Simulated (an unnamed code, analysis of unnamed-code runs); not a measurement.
# Charge state −2 of V_B in BP (F-43m)

Aim: the structure, spin and electronic states of V_B in BP (F-43m) with charge −2. The model is a cell of 64 host atoms with 1 B taken out.

Method: plane-wave PAW DFT, r2SCAN; relaxation and single points of a defect supercell at fixed charge in a uniform background, in the unnamed code.

In doubt: warnings of the run leave room for a lower electronic state, so energies may not be the lowest and differences between runs may mislead.

### 1. The structure

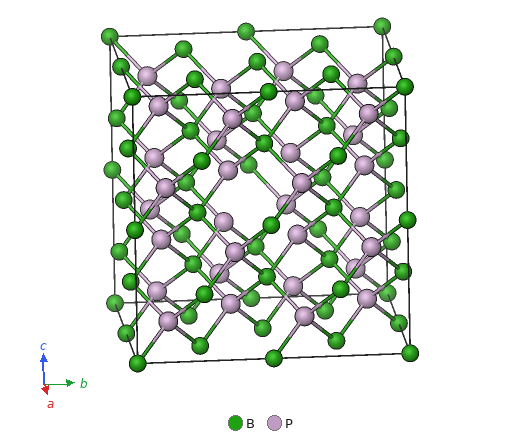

Start, viewed slightly off an axis; boron green, phosphorus pink. Bonds to atoms that aren't drawn are left out. Some periodic images of atoms are drawn too.

The cell holds 63 atoms: 31 B and 32 P. Its edges and angles: a = 9.073 Å, b = 9.073 Å, c = 9.073 Å, α = 90.0°, β = 90.0°, γ = 90.0°. It derives from BP (space group F-43m). Nearest the centre at fractional (0.500, 0.500, 0.500): P8 at 1.96 Å, P31 at 1.96 Å, P53 at 1.96 Å, P46 at 1.96 Å, B58 at 3.21 Å, B59 at 3.21 Å, B57 at 3.21 Å, B19 at 3.21 Å. The cell carries charge −2.

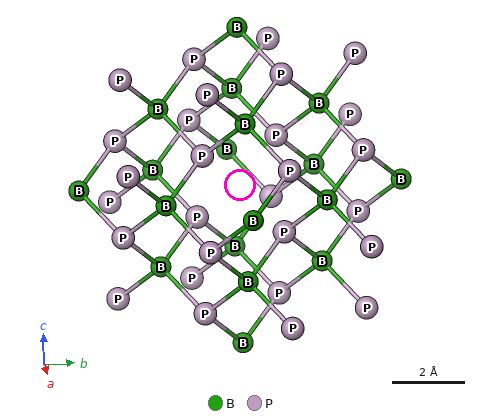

The atoms within 5 Å of the centre. A ring marks the centre wherever it is empty.

Screening for the image-charge correction: ε∞ = 9.30, ε0 = 9.45, computed on the host (DFPT, PBEsol, on the LDA cell), and a cell off the functional's own equilibrium shifts the ionic part.

The cell's shortest repeat is 9.1 Å.

The run is spin-polarised, with the moment locked to 1 μB.

### 2. Relaxing the atoms, r2SCAN

Each atom starts 0.05 Å or so off its site in a random direction: a symmetric start keeps its symmetry, and would miss off-centre moves and Jahn–Teller distortions. Forces are taken at the zone centre alone. The cell holds 2 electrons more than the neutral one, with a uniform background that keeps it neutral on the whole. The electron count is odd, so at least one spin is unpaired; this run locks the moment at 1 μB.

The input, qm2_M1.relax_smeared/input.yaml:

```yaml
crystal:
  lattice:
    - [9.07280782, 0.0, 0.0]
    - [0.0, 0.0, -9.07280782]
    - [0.0, 9.07280782, 0.0]
  atoms:
    - { symbol: B, position: [0.0, 0.0, 0.0] }
    - { symbol: B, position: [0.0, 0.25, 0.25] }
    - { symbol: B, position: [0.25, 0.0, 0.25] }
    - { symbol: B, position: [0.25, 0.25, 0.0] }
    - { symbol: P, position: [0.125, 0.125, 0.375] }
    - { symbol: P, position: [0.125, 0.375, 0.125] }
    - { symbol: P, position: [0.375, 0.125, 0.125] }
    - { symbol: P, position: [0.375, 0.375, 0.375] }
    - { symbol: B, position: [0.0, 0.0, 0.5] }
    - { symbol: B, position: [0.0, 0.25, 0.75] }
    - { symbol: B, position: [0.25, 0.0, 0.75] }
    - { symbol: B, position: [0.25, 0.25, 0.5] }
    - { symbol: P, position: [0.125, 0.125, 0.875] }
    - { symbol: P, position: [0.125, 0.375, 0.625] }
    - { symbol: P, position: [0.375, 0.125, 0.625] }
    - { symbol: P, position: [0.375, 0.375, 0.875] }
    - { symbol: B, position: [0.0, 0.5, 0.0] }
    - { symbol: B, position: [0.0, 0.75, 0.25] }
    - { symbol: B, position: [0.25, 0.5, 0.25] }
    - { symbol: B, position: [0.25, 0.75, 0.0] }
    - { symbol: P, position: [0.125, 0.625, 0.375] }
    - { symbol: P, position: [0.125, 0.875, 0.125] }
    - { symbol: P, position: [0.375, 0.625, 0.125] }
    - { symbol: P, position: [0.375, 0.875, 0.375] }
    - { symbol: B, position: [0.0, 0.5, 0.5] }
    - { symbol: B, position: [0.0, 0.75, 0.75] }
    - { symbol: B, position: [0.25, 0.5, 0.75] }
    - { symbol: B, position: [0.25, 0.75, 0.5] }
    - { symbol: P, position: [0.125, 0.625, 0.875] }
    - { symbol: P, position: [0.125, 0.875, 0.625] }
    - { symbol: P, position: [0.375, 0.625, 0.625] }
    - { symbol: P, position: [0.375, 0.875, 0.875] }
    - { symbol: B, position: [0.5, 0.0, 0.0] }
    - { symbol: B, position: [0.5, 0.25, 0.25] }
    - { symbol: B, position: [0.75, 0.0, 0.25] }
    - { symbol: B, position: [0.75, 0.25, 0.0] }
    - { symbol: P, position: [0.625, 0.125, 0.375] }
    - { symbol: P, position: [0.625, 0.375, 0.125] }
    - { symbol: P, position: [0.875, 0.125, 0.125] }
    - { symbol: P, position: [0.875, 0.375, 0.375] }
    - { symbol: B, position: [0.5, 0.0, 0.5] }
    - { symbol: B, position: [0.5, 0.25, 0.75] }
    - { symbol: B, position: [0.75, 0.0, 0.75] }
    - { symbol: B, position: [0.75, 0.25, 0.5] }
    - { symbol: P, position: [0.625, 0.125, 0.875] }
    - { symbol: P, position: [0.625, 0.375, 0.625] }
    - { symbol: P, position: [0.875, 0.125, 0.625] }
    - { symbol: P, position: [0.875, 0.375, 0.875] }
    - { symbol: B, position: [0.5, 0.5, 0.0] }
    - { symbol: B, position: [0.5, 0.75, 0.25] }
    - { symbol: B, position: [0.75, 0.5, 0.25] }
    - { symbol: B, position: [0.75, 0.75, 0.0] }
    - { symbol: P, position: [0.625, 0.625, 0.375] }
    - { symbol: P, position: [0.625, 0.875, 0.125] }
    - { symbol: P, position: [0.875, 0.625, 0.125] }
    - { symbol: P, position: [0.875, 0.875, 0.375] }
    - { symbol: B, position: [0.5, 0.75, 0.75] }
    - { symbol: B, position: [0.75, 0.5, 0.75] }
    - { symbol: B, position: [0.75, 0.75, 0.5] }
    - { symbol: P, position: [0.625, 0.625, 0.875] }
    - { symbol: P, position: [0.625, 0.875, 0.625] }
    - { symbol: P, position: [0.875, 0.625, 0.625] }
    - { symbol: P, position: [0.875, 0.875, 0.875] }
  host:
    repeats: [2, 2, 2]
    atoms:
      - { symbol: B, position: [0.0, 0.0, 0.0] }
      - { symbol: B, position: [0.0, 0.5, 0.5] }
      # ... 6 more atoms of the perfect host
total_charge: -2
basis:
  ecutwfc: 500
  xc_grid: 2
hamiltonian:
  xc: r2scan
kpoints:
  mp_grid: { grid: [1, 1, 1] }
magnetization:
  spin_polarized: true
  initial_magnetization: 1
  spin_locking: { lock_magnetization: hard }
scf:
  occupations: { method: fermi_dirac, width: 0.01 }
  max_iter: 100
output:
  forces: true
  charged_corrections:
    epsilon: 9.3
    static_epsilon: 9.45
    defect_position: [0.5, 0.5, 0.5]
relax:
  f_tol: 0.01
  max_steps: 80
  random_displacement: { amplitude: 0.05, seed: 139 }
checkpoint:
  write: "../qm2_M1.relax_smeared.run"
  compress: false
  write_wavefunctions: true
  write_every: 100000
```

On the command line:

```sh
dft run input.yaml --threads 4 --pin off --max-ram 7536MiB --backend cpu --events-out ev --progress --plain --runs-dir out
```

Numbers of over 12 decimals in the logs are rounded to 6 here.

The program printed:

```text
[... repeated set-up lines and file paths are left out, and long positions are rounded to six places ...]
Warning: This run holds its total moment fixed (magnetization.spin_locking.lock_magnetization: hard) and mixes its density by anderson or broyden (scf.mixing.algorithm, typed or taken by auto). [...]
Engine: dft, aarch64-unknown-linux-gnu
Pseudopotentials: kind: paw
Pseudopotential: B, paw, valence charge 3, recommended cutoff 500 eV (meta_gga), B.paw
Pseudopotential: P, paw, valence charge 5, recommended cutoff 500 eV (meta_gga), P.paw
Functional definition: r2SCAN
  parameter k0 = 0.174
  parameter k1 = 0.065
  parameter a1 = 4.9479
  exchange = r2scan_x(k0 = k0, k1 = k1, a1 = a1)
  correlation = r2scan_c
Crystal: 63 atoms, lattice volume = 746.836 Å³
Basis set: ecut = 500 eV, 18949 PW (Γ), exchange–correlation on 144×144×144 points (8 copies of the dense FFT grid, shifted against one another)
Bands: 191, of which v1, the nominal top of the filled ones, is band 128 counted from 1 (127 counted from 0)
Symmetry: 1 space group operations
k-points: 1
Non-local potential: B, projectors of the file, l = 0: 2, l = 1: 2, l = 2: 1
Non-local potential: P, projectors of the file, l = 0: 2, l = 1: 2, l = 2: 2
PAW form: soft (Blöchl's): semilocal exchange-correlation on the pseudo side does not see the compensation charge
PAW frozen core: B, regenerated for the run's functional (the file was generated under x = pbe(κ = 0.804, μ = 0.219515), c = pbe(β = 0.066725))
PAW frozen core: P, regenerated for the run's functional (the file was generated under x = pbe(κ = 0.804, μ = 0.219515), c = pbe(β = 0.066725))
PAW one-centre angular grid: B, 302 points (default); XC on 160 Gauss nodes
PAW one-centre angular grid: P, 302 points (default); XC on 160 Gauss nodes
Initial density: superposition of atomic densities (chi_scale 0.1, normalization cell)
Starting moments: Σ|m| = 1 μB on 63 of 63 sites
Initial wavefunctions: pseudopotential atomic-orbital guess
Functional: x = r2scan, c = r2scan; τ floored in thin density (d = 2e-4 eV/Å³)
SCF iter   1: F=—  HF=-29157.571299 eV  |F-HF|=—  |Δ(HF+E_count)|=         —  Δρ=4.34e-2 (↑4.34e-2 ↓4.33e-2)  dr2=5.94e1  dr2_τ=1.72e0  dr2_m=3.76e-2  M=1.000 μB ∫|m|=1.007 μB  β_m=1.20  ethr=3.10e-3  ⟨swp⟩=7.0  Hψ=1942  notcnv=0  defer=52
preconditioner: auto → Resta (q_TF=auto, 2.281 Å⁻¹)  ε∞=4.5  [insulator: Δε(μ)=0.030 eV  Ē_g=11.533 eV  σ=0.010 eV  W_gap=0.64  n_scr=146 (ndim 8)  ℏωp=21.7 eV  f_vac=0.000  D(μ)=29.88/eV (n_scr^D=250)  ε∞_Penn≈4.5]
spin=Collinear: Resta preconditioning applied to the charge; magnetization (m = ρ↑ − ρ↓) channel mixes plain (no charge-response kernel on spin).
SCF iter   2: F=—  HF=-29149.392990 eV  |F-HF|=—  |Δ(HF+E_count)|=    8.18e0  Δρ=3.00e-2 (↑2.99e-2 ↓3.00e-2)  dr2=2.69e1  dr2_τ=4.81e-2  dr2_m=6.47e-3  M=1.000 μB ∫|m|=1.171 μB  β_m=1.20  ethr=3.10e-3  ⟨swp⟩=2.0  Hψ=642  notcnv=0  defer=110  κ⁻¹=1.0e0(r=1)
SCF iter   3: F=—  HF=-29145.214158 eV  |F-HF|=—  |Δ(HF+E_count)|=    4.18e0  Δρ=1.06e-2 (↑1.05e-2 ↓1.06e-2)  dr2=2.98e0  dr2_τ=1.20e-2  dr2_m=5.93e-3  M=1.000 μB ∫|m|=1.347 μB  β_m=1.20  ethr=3.10e-3  ⟨swp⟩=2.0  Hψ=544  notcnv=0  defer=110  κ⁻¹=6.0e-2(r=2)
SCF iter   4: F=—  HF=-29145.177155 eV  |F-HF|=—  |Δ(HF+E_count)|=   3.70e-2  Δρ=5.43e-3 (↑5.43e-3 ↓5.43e-3)  dr2=8.92e-1  dr2_τ=2.38e-3  dr2_m=2.07e-3  M=1.000 μB ∫|m|=1.278 μB  β_m=1.20  ethr=1.17e-3  ⟨swp⟩=3.0  Hψ=479  notcnv=0  defer=110  κ⁻¹=8.8e-3(r=3)
SCF iter   5: F=—  HF=-29145.185733 eV  |F-HF|=—  |Δ(HF+E_count)|=   8.58e-3  Δρ=4.28e-3 (↑1.48e-3 ↓4.28e-3)  dr2=5.13e-1  dr2_τ=1.27e-3  dr2_m=1.95e-2  M=1.000 μB ∫|m|=1.178 μB  β_m=1.20  ethr=3.50e-4  ⟨swp⟩=2.0  Hψ=502  notcnv=0  defer=110  κ⁻¹=1.5e-3(r=4)
SCF iter   6: F=—  HF=-29145.179703 eV  |F-HF|=—  |Δ(HF+E_count)|=   6.03e-3  Δρ=4.19e-3 (↑1.46e-3 ↓4.19e-3)  dr2=4.79e-1  dr2_τ=1.35e-3  dr2_m=1.95e-2  M=1.000 μB ∫|m|=1.188 μB  β_m=1.20  ethr=2.01e-4  ⟨swp⟩=1.0  Hψ=356  notcnv=0  defer=110  κ⁻¹=2.5e-4(r=5)
SCF iter   7: F=—  HF=-29145.179796 eV  |F-HF|=—  |Δ(HF+E_count)|=   9.26e-5  Δρ=4.24e-3 (↑1.45e-3 ↓4.24e-3)  dr2=4.87e-1  dr2_τ=1.38e-3  dr2_m=2.02e-2  M=1.000 μB ∫|m|=1.185 μB  β_m=1.20  ethr=1.88e-4  ⟨swp⟩=1.0  Hψ=272  notcnv=0  defer=110  κ⁻¹=3.0e-6(r=6)
SCF iter   8: F=—  HF=-29145.177876 eV  |F-HF|=—  |Δ(HF+E_count)|=   1.92e-3  Δρ=4.66e-3 (↑1.55e-3 ↓4.66e-3)  dr2=5.76e-1  dr2_τ=2.02e-3  dr2_m=2.66e-2  M=1.000 μB ∫|m|=1.281 μB  β_m=1.20  ethr=1.88e-4  ⟨swp⟩=2.5  Hψ=417  notcnv=0  defer=110  κ⁻¹=9.6e-7(r=7)
SCF iter   9: F=—  HF=-29145.168303 eV  |F-HF|=—  |Δ(HF+E_count)|=   9.57e-3  Δρ=5.00e-3 (↑1.56e-3 ↓5.00e-3)  dr2=6.27e-1  dr2_τ=2.78e-3  dr2_m=3.34e-2  M=1.000 μB ∫|m|=1.294 μB  β_m=1.20  ethr=1.88e-4  ⟨swp⟩=2.0  Hψ=502  notcnv=0  defer=110  κ⁻¹=8.9e-7(r=8)
SCF iter  10: F=—  HF=-29145.121753 eV  |F-HF|=—  |Δ(HF+E_count)|=   4.65e-2  Δρ=3.40e-3 (↑1.33e-3 ↓3.40e-3)  dr2=2.64e-1  dr2_τ=1.26e-3  dr2_m=1.61e-2  M=1.000 μB ∫|m|=1.600 μB  β_m=1.20  ethr=1.88e-4  ⟨swp⟩=3.5  Hψ=555  notcnv=0  defer=110  κ⁻¹=1.1e-6(r=8)
SCF iter  11: F=—  HF=-29144.977215 eV  |F-HF|=—  |Δ(HF+E_count)|=   1.45e-1  Δρ=6.96e-3 (↑2.57e-3 ↓6.96e-3)  dr2=1.41e0  dr2_τ=4.45e-3  dr2_m=5.94e-2  M=1.000 μB ∫|m|=2.269 μB  β_m=1.20  ethr=1.03e-4  ⟨swp⟩=3.0  Hψ=645  notcnv=0  defer=110  κ⁻¹=1.1e-5(r=8)
SCF iter  12: F=—  HF=-29145.009377 eV  |F-HF|=—  |Δ(HF+E_count)|=   3.22e-2  Δρ=5.91e-3 (↑1.11e-3 ↓5.91e-3)  dr2=6.13e-1  dr2_τ=2.89e-3  dr2_m=5.84e-2  M=1.000 μB ∫|m|=1.987 μB  β_m=1.20  ethr=1.03e-4  ⟨swp⟩=2.0  Hψ=500  notcnv=0  defer=110  κ⁻¹=1.3e-5(r=8)
SCF iter  13: F=—  HF=-29145.022834 eV  |F-HF|=—  |Δ(HF+E_count)|=   1.35e-2  Δρ=5.35e-3 (↑1.05e-3 ↓5.35e-3)  dr2=4.79e-1  dr2_τ=2.38e-3  dr2_m=4.93e-2  M=1.000 μB ∫|m|=1.920 μB  β_m=1.20  ethr=1.03e-4  ⟨swp⟩=2.0  Hψ=276  notcnv=0  defer=110  κ⁻¹=1.5e-5(r=8)
SCF iter  14: F=—  HF=-29145.127217 eV  |F-HF|=—  |Δ(HF+E_count)|=   1.04e-1  Δρ=1.94e-3 (↑8.28e-4 ↓1.94e-3)  dr2=5.63e-2  dr2_τ=4.69e-4  dr2_m=9.05e-3  M=1.000 μB ∫|m|=1.425 μB  β_m=1.20  ethr=1.03e-4  ⟨swp⟩=3.5  Hψ=596  notcnv=0  defer=110  κ⁻¹=7.4e-5(r=8)
SCF iter  15: F=—  HF=-29145.143334 eV  |F-HF|=—  |Δ(HF+E_count)|=   1.61e-2  Δρ=1.48e-3 (↑8.32e-4 ↓1.48e-3)  dr2=4.56e-2  dr2_τ=3.18e-4  dr2_m=5.12e-3  M=1.000 μB ∫|m|=1.328 μB  β_m=1.20  ethr=2.21e-5  ⟨swp⟩=2.5  Hψ=680  notcnv=0  defer=110  κ⁻¹=7.4e-5(r=8)
SCF iter  16: F=—  HF=-29145.163268 eV  |F-HF|=—  |Δ(HF+E_count)|=   1.99e-2  Δρ=2.54e-3 (↑8.66e-4 ↓2.54e-3)  dr2=1.86e-1  dr2_τ=6.31e-4  dr2_m=8.24e-3  M=1.000 μB ∫|m|=1.227 μB  β_m=1.20  ethr=1.79e-5  ⟨swp⟩=5.0  Hψ=621  notcnv=0  defer=110  κ⁻¹=5.1e-5(r=8)
[...]
SCF iter   8: F=—  HF=-29146.837445 eV  |F-HF|=—  |Δ(HF+E_count)|=   6.38e-4  Δρ=5.24e-6 (↑4.14e-6 ↓5.24e-6)  dr2=5.75e-7  dr2_τ=3.49e-9  dr2_m=2.54e-8  M=1.000 μB ∫|m|=1.273 μB  β_m=1.20  ethr=1.60e-9  ⟨swp⟩=3.0  Hψ=575  notcnv=0  defer=110  κ⁻¹=2.9e-5(r=5)
SCF iter   9: F=—  HF=-29146.837445 eV  |F-HF|=—  |Δ(HF+E_count)|=   9.53e-8  Δρ=3.53e-6 (↑2.32e-6 ↓3.53e-6)  dr2=2.17e-7  dr2_τ=1.17e-9  dr2_m=1.53e-8  M=1.000 μB ∫|m|=1.273 μB  β_m=1.20  ethr=2.26e-10  ⟨swp⟩=2.5  Hψ=487  notcnv=0  defer=110  κ⁻¹=3.6e-6(r=6)
SCF iter  10: F=—  HF=-29146.837445 eV  |F-HF|=—  |Δ(HF+E_count)|=   6.80e-8  Δρ=1.84e-6 (↑1.12e-6 ↓1.84e-6)  dr2=7.16e-8  dr2_τ=4.12e-10  dr2_m=3.65e-9  M=1.000 μB ∫|m|=1.273 μB  β_m=1.20  ethr=3.92e-11  ⟨swp⟩=5.0  Hψ=1003  notcnv=0  κ⁻¹=1.2e-6(r=7)
SCF iter  11: F=—  HF=-29146.837445 eV  |F-HF|=—  |Δ(HF+E_count)|=   1.39e-8  Δρ=4.57e-7 (↑3.34e-7 ↓4.57e-7)  dr2=4.32e-9  dr2_τ=2.99e-11  dr2_m=4.08e-10  M=1.000 μB ∫|m|=1.273 μB  β_m=1.20  ethr=2.81e-11  ⟨swp⟩=4.5  Hψ=936  notcnv=0  κ⁻¹=2.5e-7(r=8)
SCF iter  12: F=-29146.837445 eV  HF=-29146.837445 eV  |F-HF|=4.69e-10  |Δ(HF+E_count)|=   2.69e-9  Δρ=2.21e-7 (↑1.57e-7 ↓2.21e-7)  dr2=1.34e-9  dr2_τ=5.47e-12  dr2_m=7.66e-11  M=1.000 μB ∫|m|=1.273 μB  ethr=1.69e-12  ⟨swp⟩=3.5  Hψ=743  notcnv=0
at 1 of the mixer's solves, the last at iteration 2, it left a direction of its history that read negative out of its fit and stepped the other way along it
SCF 11 converged in 12 iterations: F = -29146.837445 eV  dr2 = 1.34e-9
relax step  11: F+E_penalty+E_count = -29146.83744537 eV  Δ(F+E_penalty+E_count) = -7.854e-5 eV  max|allowed force component| = 6.609e-3 eV/Å  Δτ_max = 0.0026 Å  (12 SCF iters, accepted)
NSCF: frozen V_eff on 1 k-points
the band table was solved once a step of the walk had ended and its energy, with any forces and stress, was formed, with the checks that follow a solve (2068 applications of the Hamiltonian). They found nothing against the state; [...]
iter 1 solved again at ethr=1.00e-12 eV; its pass at ethr=3.10e-3 eV (dr2=1.37e-9 eV) is discarded
SCF iter   1: F=—  HF=-29146.837445 eV  |F-HF|=—  |Δ(HF+E_count)|=         —  Δρ=2.22e-7 (↑1.57e-7 ↓2.22e-7)  dr2=1.33e-9  dr2_τ=5.50e-12  dr2_m=7.80e-11  M=1.000 μB ∫|m|=1.273 μB  β_m=1.20  ethr=1.00e-12  ⟨swp⟩=2.0  Hψ=1309  notcnv=0
SCF iter   2: F=-29146.837445 eV  HF=-29146.837445 eV  |F-HF|=7.28e-10  |Δ(HF+E_count)|=  2.44e-10  Δρ=2.33e-7 (↑1.18e-7 ↓2.33e-7)  dr2=1.58e-9  dr2_τ=4.25e-12  dr2_m=6.16e-11  M=1.000 μB ∫|m|=1.273 μB  ethr=1.00e-12  ⟨swp⟩=2.5  Hψ=648  notcnv=0
SCF 12 converged in 2 iterations: F = -29146.837445 eV  dr2 = 1.58e-9
NSCF: frozen V_eff on 1 k-points
the band table was solved once a step of the walk had ended and its energy, with any forces and stress, was formed, with the checks that follow a solve (1413 applications of the Hamiltonian). They found nothing against the state; [...]
SCF converged after 2 iterations
Stability not checked: this state was not tested for a lower state beside it, because the mixer in use, unlike msr1, does not test its closes by its own steps (another_mixer; see scf.mixing.algorithm and scf.lower_state_search)
Magnetization: 1.0000 μB (128.0000 up, 127.0000 down)
Absolute magnetization: 1.2779 μB (∫|ρ↑−ρ↓|, with the PAW one-centre terms)
Spin contamination: 0.0065 ħ² per cell (⟨S²⟩ above its minimum at these occupations)
Per-site moments (μB) at R_I (Å): [(0.00304304, 0.812265), (0.00193702, 0.811076), (0.00193378, 0.811105), [... 60 left out ...]
Free energy (F): -29146.837445 eV
Harris-Foulkes:  -29146.837445 eV  (|F-HF|=7.28e-10)
Internal energy: -29146.837426 eV  (E = F + TS)
E sigma→0 (E₀):  -29146.837436 eV
Entropy (-TS):   -0.000019 eV (-0.000 meV/atom)
Fermi energy:    10.197153 (↑ 10.255427, ↓ 10.197153) eV
--- Per-component energies (eV) ---
  E_band       = 606.926886
  E_kinetic    = 3896.850434
  E_local      = -2229.169350  (includes V_loc(G=0)·N_el)
  E_nonlocal   = 1406.686426
  E_hartree    = 581.917050
  E_xc         = -2905.868948
  E_vxc        = -3450.084634  (∫ρ·V_xc dr)
  E_paw        = -20908.831503  (= ΣΔE_a)
  E_vpaw       = -338.754047  (= ΣTr[D̂ρ^β])
  E_aug_tail   = -0.000032  (compensation charges beyond the density's cutoff)
  E_vtau       = 157.563980  (kinetic-family band-sum trace: ∫τ·v_τ [+ j·A + Jᵃ·Aᵃ] dr)
  E_ewald      = -8984.942851
  E_core_change = -3.478653  (= ΣΔE_core)
  E_smearing   = -0.000019  (= −TS)
  E_closure    = -0.000000  (closes the sum)
  E_deformation_potential = -32.154852  (in the stress; not in F)
  Σ components = -29146.837445   (vs F -29146.837445, Δ=0.00e0)
--- Forces (eV/Å), atoms counted from 1 ---
  atom   1  B     -0.00096305    -0.00092906     0.00016006
  atom   2  B      0.00050179    -0.00031338    -0.00006406
  [... 5 atoms left out ...]
  atom   8  P      0.00173868    -0.00112638     0.00110342
  [... 3 atoms left out ...]
  atom  12  B     -0.00057833     0.00316196    -0.00326010
  [... 6 atoms left out ...]
  atom  19  B      0.00171511     0.00398812    -0.00484991
  [... 7 atoms left out ...]
  atom  27  B      0.00101576    -0.00124916     0.00474708
  atom  28  B     -0.00169420    -0.00114694     0.00123938
  [... 2 atoms left out ...]
  atom  31  P      0.00036701     0.00045102     0.00035002
  [... 12 atoms left out ...]
  atom  44  B      0.00221798     0.00283772    -0.00054292
  [... 1 atom left out ...]
  atom  46  P     -0.00553692    -0.00283572     0.00227209
  [... 3 atoms left out ...]
  atom  50  B      0.00012032     0.00051808    -0.00003093
  [... 2 atoms left out ...]
  atom  53  P     -0.00139783    -0.00178015     0.00270987
  [... 10 atoms left out ...]
  max |Σ_I F_I| component: 2.84e-3 eV/Å
--- Charged-cell corrections in eV (Makov–Payne, q = -2.000 e, ε = 9.450) ---
  F (periodic)     = -29146.837445  (uncorrected; the corrections below are reported, never added to it)
  E_corr1          = +0.953044  (monopole, q²α_M/2εL)
  F Makov-Payne    = -29145.884401  (F + E_corr1; no measured alignment; for a localised charge, not one spread in a band: unchecked)
  no potential alignment in this run, which stands beside a crystal: run the host's input off dft write-host-input, and read the two finished runs by dft place-levels (neither reads a slab, a wire or a sheet, whose cell leaves a vacuum)
--- Band table (eV) ---
  k-point 0 ↑: bands = ["-7.1865", "-5.7126", "-5.6992", "-5.6332", [... 183 left out ...] "16.0388", "16.1493", "16.1500", "16.1536"]
  k-point 0 ↓: bands = ["-7.1742", "-5.7017", "-5.6869", "-5.6209", [... 183 left out ...] "16.0742", "16.1697", "16.1699", "16.1917"]
--- Relaxed structure (11 steps of the walk, 10 accepted, 0 SCFs on fresh bases) ---
  F+E_penalty+E_count = -29146.83744537 eV   max|allowed force component| = 6.609e-3 eV/Å
  atoms:
    - { symbol: B, position: [5.382688639549893e-5, 0.000265, -0.000670] }
    - { symbol: B, position: [0.000309, 0.250399, 0.249322] }
    [... 5 atoms left out ...]
    - { symbol: P, position: [0.371664, 0.371953, 0.375892] }
    [... 3 atoms left out ...]
    - { symbol: B, position: [0.247707, 0.247924, 0.497222] }
    [... 6 atoms left out ...]
    - { symbol: B, position: [0.250126, 0.498208, 0.250733] }
    [... 7 atoms left out ...]
    - { symbol: B, position: [0.250291, 0.502241, 0.747755] }
    - { symbol: B, position: [0.247768, 0.752532, 0.501345] }
    [... 2 atoms left out ...]
    - { symbol: P, position: [0.371885, 0.628626, 0.622588] }
    [... 12 atoms left out ...]
    - { symbol: B, position: [0.752328, 0.247968, 0.501327] }
    [... 1 atom left out ...]
    - { symbol: P, position: [0.628539, 0.372076, 0.622700] }
    [... 3 atoms left out ...]
    - { symbol: B, position: [0.501900, 0.749963, 0.250944] }
    [... 2 atoms left out ...]
    - { symbol: P, position: [0.628284, 0.628510, 0.376167] }
    [... 10 atoms left out ...]
```

Run time: 6.5 min. Hardware: 4 threads of Arm Neoverse V1, shared host; peak memory 1.6 GiB.

(Part 1 of 2 ends here.)

[Logs are printed without paths, hosts, clocks, repeated set-up lines and the standing remarks that a program may print on its own settings, such as how far it seeks lower states.]

[Hosts, paths, dates, database ids (printed as entryN), source tags and the programs' standing remarks are cut or masked in the printed files.]

[A defect's name tells the site on which it was built; relaxed atoms can leave that site.]

[For some hosts the program warned that the k-mesh of the response run may be too coarse for force constants and the static dielectric constant; such warnings are not shown here.]
